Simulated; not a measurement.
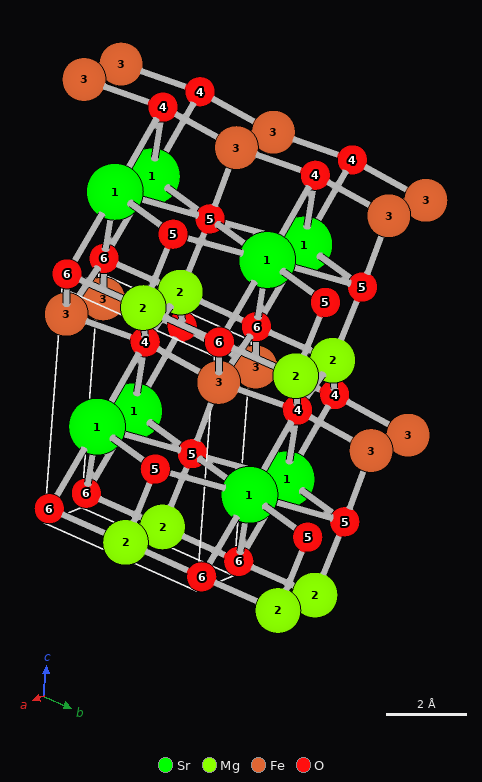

Fig. 1: The input geometry (ball-and-stick view of the cell of the calculation, repeated 2 × 2 × 2, seen slightly off an axis; atoms are numbered from 1 in the order of the input). An atom can appear more than once, as a periodic image.

**Single-point calculation, with input and output: SrMgFeO3 (part 1 of 2)**

The run: single-point calculation of SrMgFeO3 (P1, 6 atoms in the cell). Method and program: DFT PBE, scalar-relativistic, plane waves, PAW, spin-polarised.

The structure derives from a Materials Project entry. Figures and captions count atoms from 1; the log counts them from 0 in places.

**What the program printed**
```
Engine: dft, aarch64-unknown-linux-gnu
Pseudopotentials: kind: paw
Pseudopotential: Sr, paw, valence charge 10, recommended cutoff 420 eV (normal), Sr.paw
Pseudopotential: Mg, paw, valence charge 10, recommended cutoff 420 eV (normal), Mg.paw
Pseudopotential: Fe, paw, valence charge 16, recommended cutoff 420 eV (normal), Fe.paw
Pseudopotential: O, paw, valence charge 6, recommended cutoff 420 eV (normal), O.paw
Functional definition: PBE
  parameter kappa = 0.804
  parameter beta = 0.06672455060314922
  exchange = pbe_x(kappa = kappa, mu = beta*pi^2/3)
  correlation = pbe_c(beta = beta)
Crystal: 6 atoms, lattice volume = 77.210 Å³
Basis set: ecut = 420 eV, 1501 PW (Γ), exchange–correlation on 48×60×80 points (8 copies of the dense FFT grid, shifted against one another)
Bands: 35, of which v1, the nominal top of the filled ones, is band 27 counted from 1 (26 counted from 0)
Symmetry: 1 space group operations
Space group: P1 (ITA 1), of the structure as read, at distance tolerance 4.3e-5 Å
Magnetic group: BNS 1.1 (UNI 1), of the structure as read, at distance tolerance 4.3e-5 Å
k-points: 148 of 288 (time reversal used)
Non-local potential: Sr, projectors of the file, l = 0: 3, l = 1: 2, l = 2: 2
Non-local potential: Mg, projectors of the file, l = 0: 3, l = 1: 2, l = 2: 1
Non-local potential: Fe, projectors of the file, l = 0: 3, l = 1: 2, l = 2: 3, l = 3: 1
Non-local potential: O, projectors of the file, l = 0: 2, l = 1: 2, l = 2: 1
PAW form: soft (Blöchl's): semilocal exchange-correlation on the pseudo side does not see the compensation charge
PAW one-centre angular grid: Sr, 110 points (default); XC on 64 Gauss nodes
PAW one-centre angular grid: Mg, 110 points (default); XC on 64 Gauss nodes
PAW one-centre angular grid: Fe, 590 points (default); XC on 64 Gauss nodes
PAW one-centre angular grid: O, 110 points (default); XC on 64 Gauss nodes
Initial density: superposition of atomic densities (chi_scale 0.1, normalization cell, long waves kept (reshape's long-wave potential 0.03 eV rms))
Starting moments: Σ|m| = 3.5 μB on 4 of 6 sites
Initial wavefunctions: pseudopotential atomic-orbital guess
Functional: x = pbe(κ = 0.804, μ = 0.2195149727645171), c = pbe(β = 0.06672455060314922)
SCF iter   1: F=—  HF=-11653.607696 eV  |F-HF|=—  |Δ(HF+E_count)|=         —  Δρ=6.19e-2 (↑6.19e-2 ↓5.87e-2)  dr2=1.01e1  dr2_m=1.42e-1  M=3.543 μB ∫|m|=3.674 μB  β_m=0.30  ethr=3.10e-3  ⟨swp⟩=7.9  Hψ=50663  notcnv=0  defer=2
Mixer restart at iter 1: flushing history
preconditioner: auto → Kerker (q_TF=auto, 2.570 Å⁻¹)  [metal: Δε(μ)=0.010 eV  Ē_g=11.674 eV  σ=0.050 eV  W_gap=0.11  n_scr=22 (ndim 8)  ℏωp=25.4 eV  f_vac=0.000  D(μ)=4.65/eV (n_scr^D=42)]
spin=Collinear: Kerker preconditioning applied to the charge; magnetization (m = ρ↑ − ρ↓) channel mixes plain (no charge-response kernel on spin).
SCF iter   2: F=—  HF=-11652.508911 eV  |F-HF|=—  |Δ(HF+E_count)|=    1.10e0  Δρ=3.09e-2 (↑3.09e-2 ↓2.93e-2)  dr2=2.64e0  dr2_m=2.13e-1  M=3.803 μB ∫|m|=3.953 μB  β_m=0.40  ethr=3.10e-3  ⟨swp⟩=2.7  Hψ=22367  notcnv=0  defer=778
SCF iter   3: F=—  HF=-11653.760688 eV  |F-HF|=—  |Δ(HF+E_count)|=    1.25e0  Δρ=1.99e-2 (↑1.99e-2 ↓1.78e-2)  dr2=7.56e-1  dr2_m=1.50e-1  M=3.996 μB ∫|m|=4.121 μB  β_m=0.70  ethr=3.10e-3  ⟨swp⟩=2.6  Hψ=15753  notcnv=0  defer=753
SCF iter   4: F=—  HF=-11655.658165 eV  |F-HF|=—  |Δ(HF+E_count)|=    1.90e0  Δρ=1.47e-2 (↑1.03e-2 ↓1.47e-2)  dr2=4.09e-1  dr2_m=8.76e-3  M=4.000 μB ∫|m|=4.142 μB  β_m=0.65  ethr=1.40e-3  ⟨swp⟩=2.3  Hψ=19514  notcnv=0  defer=704
SCF iter   5: F=—  HF=-11655.610677 eV  |F-HF|=—  |Δ(HF+E_count)|=   4.75e-2  Δρ=5.21e-3 (↑3.88e-3 ↓5.21e-3)  dr2=7.08e-2  dr2_m=2.77e-3  M=4.000 μB ∫|m|=4.120 μB  β_m=0.83  ethr=7.58e-4  ⟨swp⟩=2.1  Hψ=18542  notcnv=0  defer=697
SCF iter   6: F=—  HF=-11655.601676 eV  |F-HF|=—  |Δ(HF+E_count)|=   9.00e-3  Δρ=5.12e-3 (↑1.51e-3 ↓5.12e-3)  dr2=1.69e-2  dr2_m=5.11e-3  M=4.000 μB ∫|m|=4.097 μB  β_m=0.91  ethr=1.31e-4  ⟨swp⟩=2.2  Hψ=17626  notcnv=0  defer=725
SCF iter   7: F=—  HF=-11655.616703 eV  |F-HF|=—  |Δ(HF+E_count)|=   1.50e-2  Δρ=2.74e-3 (↑6.95e-4 ↓2.74e-3)  dr2=7.43e-3  dr2_m=1.09e-3  M=4.000 μB ∫|m|=4.094 μB  β_m=0.96  ethr=3.14e-5  ⟨swp⟩=2.1  Hψ=15429  notcnv=0  defer=725
SCF iter   8: F=—  HF=-11655.617335 eV  |F-HF|=—  |Δ(HF+E_count)|=   6.32e-4  Δρ=4.93e-4 (↑4.93e-4 ↓4.88e-4)  dr2=3.82e-4  dr2_m=5.89e-5  M=4.000 μB ∫|m|=4.090 μB  β_m=0.97  ethr=1.38e-5  ⟨swp⟩=2.0  Hψ=17073  notcnv=0  defer=726
SCF iter   9: F=—  HF=-11655.617410 eV  |F-HF|=—  |Δ(HF+E_count)|=   7.48e-5  Δρ=2.44e-4 (↑2.00e-4 ↓2.44e-4)  dr2=8.86e-5  dr2_m=8.66e-6  M=4.000 μB ∫|m|=4.090 μB  β_m=0.99  ethr=7.07e-7  ⟨swp⟩=2.0  Hψ=16703  notcnv=0  defer=726
SCF iter  10: F=—  HF=-11655.617573 eV  |F-HF|=—  |Δ(HF+E_count)|=   1.63e-4  Δρ=1.56e-4 (↑7.36e-5 ↓1.56e-4)  dr2=2.18e-5  dr2_m=3.67e-6  M=4.000 μB ∫|m|=4.089 μB  β_m=0.99  ethr=1.64e-7  ⟨swp⟩=2.1  Hψ=16535  notcnv=0  defer=726
SCF iter  11: F=—  HF=-11655.617585 eV  |F-HF|=—  |Δ(HF+E_count)|=   1.22e-5  Δρ=1.34e-4 (↑4.42e-5 ↓1.34e-4)  dr2=1.04e-5  dr2_m=2.77e-6  M=4.000 μB ∫|m|=4.089 μB  β_m=1.00  ethr=4.04e-8  ⟨swp⟩=2.0  Hψ=17049  notcnv=0  defer=726
SCF iter  12: F=—  HF=-11655.617603 eV  |F-HF|=—  |Δ(HF+E_count)|=   1.75e-5  Δρ=1.32e-4 (↑2.71e-5 ↓1.32e-4)  dr2=6.90e-6  dr2_m=2.75e-6  M=4.000 μB ∫|m|=4.089 μB  β_m=1.00  ethr=1.93e-8  ⟨swp⟩=2.0  Hψ=18460  notcnv=0  defer=726
SCF iter  13: F=—  HF=-11655.617615 eV  |F-HF|=—  |Δ(HF+E_count)|=   1.18e-5  Δρ=1.21e-4 (↑1.39e-5 ↓1.21e-4)  dr2=4.30e-6  dr2_m=2.43e-6  M=4.000 μB ∫|m|=4.089 μB  β_m=1.00  ethr=1.28e-8  ⟨swp⟩=2.0  Hψ=18387  notcnv=0  defer=726
SCF iter  14: F=—  HF=-11655.617626 eV  |F-HF|=—  |Δ(HF+E_count)|=   1.14e-5  Δρ=1.17e-4 (↑1.24e-5 ↓1.17e-4)  dr2=3.83e-6  dr2_m=2.29e-6  M=4.000 μB ∫|m|=4.089 μB  β_m=0.48  ethr=7.96e-9  ⟨swp⟩=2.0  Hψ=18424  notcnv=0  defer=726
SCF iter  15: F=—  HF=-11655.617643 eV  |F-HF|=—  |Δ(HF+E_count)|=   1.74e-5  Δρ=1.11e-4 (↑9.46e-6 ↓1.11e-4)  dr2=3.43e-6  dr2_m=2.07e-6  M=4.000 μB ∫|m|=4.089 μB  β_m=0.09  ethr=7.09e-9  ⟨swp⟩=2.0  Hψ=18460  notcnv=0  defer=726
SCF iter  16: F=—  HF=-11655.617655 eV  |F-HF|=—  |Δ(HF+E_count)|=   1.11e-5  Δρ=1.07e-4 (↑9.68e-6 ↓1.07e-4)  dr2=3.19e-6  dr2_m=1.91e-6  M=4.000 μB ∫|m|=4.089 μB  β_m=0.07  ethr=6.35e-9  ⟨swp⟩=2.0  Hψ=18455  notcnv=0  defer=726
SCF iter  17: F=—  HF=-11655.617672 eV  |F-HF|=—  |Δ(HF+E_count)|=   1.70e-5  Δρ=9.93e-5 (↑1.08e-5 ↓9.93e-5)  dr2=2.88e-6  dr2_m=1.65e-6  M=4.000 μB ∫|m|=4.089 μB  β_m=0.15  ethr=5.91e-9  ⟨swp⟩=2.0  Hψ=18472  notcnv=0  defer=726
SCF iter  18: F=—  HF=-11655.617720 eV  |F-HF|=—  |Δ(HF+E_count)|=   4.85e-5  Δρ=5.25e-5 (↑8.72e-6 ↓5.25e-5)  dr2=9.73e-7  dr2_m=4.55e-7  M=4.000 μB ∫|m|=4.089 μB  β_m=0.41  ethr=5.33e-9  ⟨swp⟩=3.2  Hψ=26315  notcnv=0  defer=726
SCF iter  19: F=—  HF=-11655.617692 eV  |F-HF|=—  |Δ(HF+E_count)|=   2.79e-5  Δρ=1.56e-4 (↑1.21e-5 ↓1.56e-4)  dr2=4.32e-6  dr2_m=4.47e-6  M=4.000 μB ∫|m|=4.089 μB  β_m=0.41  ethr=1.80e-9  ⟨swp⟩=3.7  Hψ=28260  notcnv=0  defer=728  recentre
SCF iter  20: F=-11655.617728 eV  HF=-11655.617727 eV  |F-HF|=4.69e-7  |Δ(HF+E_count)|=   3.52e-5  Δρ=5.49e-5 (↑7.45e-6 ↓5.49e-5)  dr2=7.67e-7  dr2_m=5.75e-7  M=4.000 μB ∫|m|=4.089 μB  β_m=0.38  ethr=1.80e-9  ⟨swp⟩=3.4  Hψ=27218  notcnv=0  defer=709
SCF iter  21: F=-11655.617728 eV  HF=-11655.617727 eV  |F-HF|=6.47e-7  |Δ(HF+E_count)|=   1.41e-7  Δρ=5.37e-5 (↑1.12e-5 ↓5.37e-5)  dr2=4.39e-7  dr2_m=6.44e-7  M=4.000 μB ∫|m|=4.089 μB  β_m=0.69  ethr=1.42e-9  ⟨swp⟩=2.0  Hψ=18611  notcnv=0  defer=704
SCF iter  22: F=-11655.617728 eV  HF=-11655.617728 eV  |F-HF|=4.40e-7  |Δ(HF+E_count)|=   1.61e-7  Δρ=4.76e-5 (↑9.94e-6 ↓4.76e-5)  dr2=3.60e-7  dr2_m=5.19e-7  M=4.000 μB ∫|m|=4.089 μB  β_m=0.85  ethr=8.14e-10  ⟨swp⟩=2.0  Hψ=17321  notcnv=0  defer=704
SCF iter  23: F=-11655.617728 eV  HF=-11655.617728 eV  |F-HF|=4.52e-7  |Δ(HF+E_count)|=   1.06e-7  Δρ=4.18e-5 (↑1.68e-5 ↓4.18e-5)  dr2=1.95e-7  dr2_m=4.69e-7  M=4.000 μB ∫|m|=4.089 μB  β_m=0.73  ethr=6.67e-10  ⟨swp⟩=2.0  Hψ=17690  notcnv=0  defer=704
SCF iter  24: F=-11655.617729 eV  HF=-11655.617728 eV  |F-HF|=9.97e-8  |Δ(HF+E_count)|=   7.09e-7  Δρ=2.11e-5 (↑4.81e-6 ↓2.11e-5)  dr2=1.46e-7  dr2_m=8.16e-8  M=4.000 μB ∫|m|=4.089 μB  β_m=0.18  ethr=3.61e-10  ⟨swp⟩=2.0  Hψ=18446  notcnv=0  defer=704
SCF iter  25: F=-11655.617729 eV  HF=-11655.617729 eV  |F-HF|=5.68e-8  |Δ(HF+E_count)|=   2.24e-7  Δρ=1.79e-5 (↑4.47e-6 ↓1.79e-5)  dr2=1.13e-7  dr2_m=5.83e-8  M=4.000 μB ∫|m|=4.089 μB  β_m=0.93  ethr=2.70e-10  ⟨swp⟩=2.2  Hψ=18530  notcnv=0  defer=704
SCF iter  26: F=-11655.617729 eV  HF=-11655.617729 eV  |F-HF|=2.16e-8  |Δ(HF+E_count)|=   1.09e-7  Δρ=1.25e-5 (↑3.13e-6 ↓1.25e-5)  dr2=5.08e-8  dr2_m=2.70e-8  M=4.000 μB ∫|m|=4.089 μB  β_m=0.97  ethr=2.09e-10  ⟨swp⟩=2.0  Hψ=18387  notcnv=0  defer=704
SCF iter  27: F=-11655.617729 eV  HF=-11655.617729 eV  |F-HF|=1.04e-10  |Δ(HF+E_count)|=   9.01e-8  Δρ=1.21e-5 (↑2.44e-6 ↓1.21e-5)  dr2=4.64e-8  dr2_m=2.39e-8  M=4.000 μB ∫|m|=4.089 μB  ethr=9.42e-11  ⟨swp⟩=10.3  Hψ=48099  notcnv=0
SCF 1 converged in 27 iterations: F = -11655.617729 eV  dr2 = 4.64e-8
  greatest PAW one-centre occupation: 1.004 electrons in one spin orbital (limit 2), on the Fe atom at site 2 (counted from 0), in its partial waves of l = 1
```

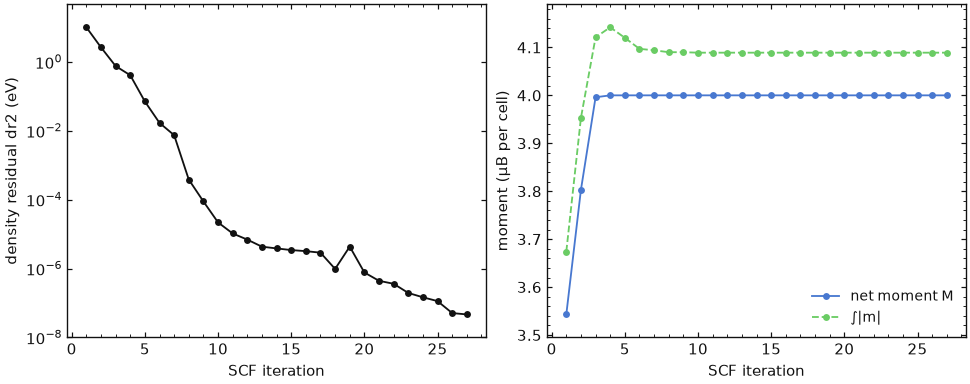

Fig. 2: Convergence of the self-consistent field: density residual dr2 and magnetic moment against the SCF iteration. The residual comes down, with one marked jump up, by a factor of about 4, at step 19. The net moment goes from 3.5 to 4.0 μB per cell.

```
at 5 of the mixer's solves, the last at iteration 23, it left a direction of its history that read negative out of its fit and stepped the other way along it
SCF converged after 27 iterations
Magnetization: 4.0000 μB (29.0000 up, 25.0000 down)
Absolute magnetization: 4.0888 μB (∫|ρ↑−ρ↓|, with the PAW one-centre terms)
Spin contamination: 0.0357 ħ² per cell (⟨S²⟩ above its minimum at these occupations)
Per-site moments (μB) at R_I (Å): [(-0.007506376679859999, 1.0938220929808384), (0.0018394569837885848, 0.8336849542913659), (3.2349734063837743, 0.8240958876186287), (0.1256093710330727, 0.8433863965334248), (0.11614300558441559, 0.8240958876186287), (0.1490452776922681, 0.8734271017298755)]
Free energy (F): -11655.617729 eV
Harris-Foulkes:  -11655.617729 eV  (|F-HF|=1.04e-10)
Internal energy: -11655.613524 eV  (E = F + TS)
E sigma→0 (E₀):  -11655.615627 eV
Entropy (-TS):   -0.004205 eV (-0.701 meV/atom)
Fermi energy:    11.088780 eV
```

Cost: the run behind this (6 atoms in its input) took 4.2 min on 2 threads of Arm Neoverse N1, with a peak memory of 0.77 GiB. The command was `dft run input.yaml --threads 2 --pin off --max-ram 4096MiB --backend cpu --events-out ev --progress --plain --runs-dir out`. The host was shared, so the time is rough. The program was a development build.
